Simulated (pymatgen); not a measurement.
# BaFe₁₂O₁₉: X-ray powder diffraction

BaFe₁₂O₁₉ is hexagonal, space group P6₃/mmc (No. 194). What is shown is a simulation from the crystal structure: Cu Kα₁ radiation (1.5406 Å), from 10° to 45°, kinematic theory, the atoms at rest. Lines under 1 % of the strongest are left out.

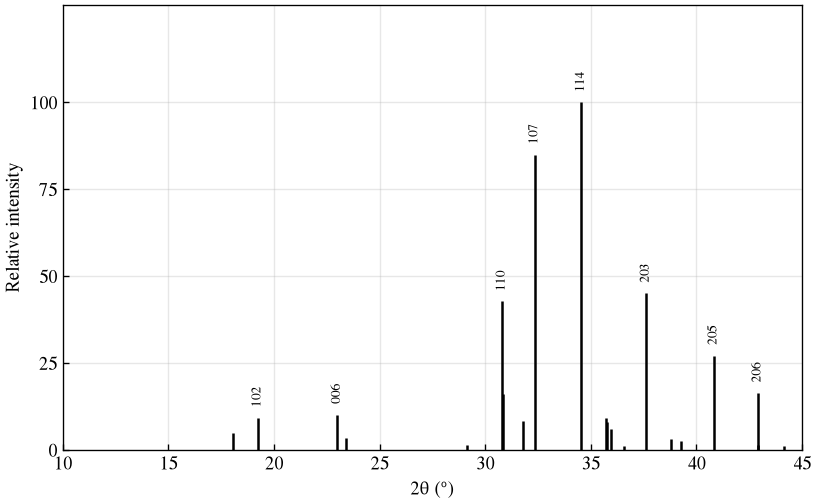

**Which spacing of lattice planes gives the strongest line?** d = λ / (2 sin θ) = 1.5406 / (2 × sin 17.280°) = 2.593 Å; the planes are (114).

**Where would the line at 30.81° stand with Mo Kα radiation (0.71073 Å)?** The spacing stays at 2.900 Å, so sin θ = 0.71073 / (2 × 2.900) = 0.1225 and 2θ = 14.1°.

**(110) stands at 30.81° and (008) at 30.83°. What are a and c of this hexagonal cell?** (110) gives a = d√(4(h² + hk + k²)/3) = 2.900 × 2.000 = 5.80 Å; (008) gives c = 8d = 8 × 2.897 = 23.18 Å.

**How many lines reach a fifth of the strongest?** Five: at 30.8°, 32.4°, 34.6°, 37.6° and 40.8°.

Run time: 1.2 s on 1 thread of Arm Neoverse V2, shared host (pymatgen, X-ray powder pattern, BaFe12O19).
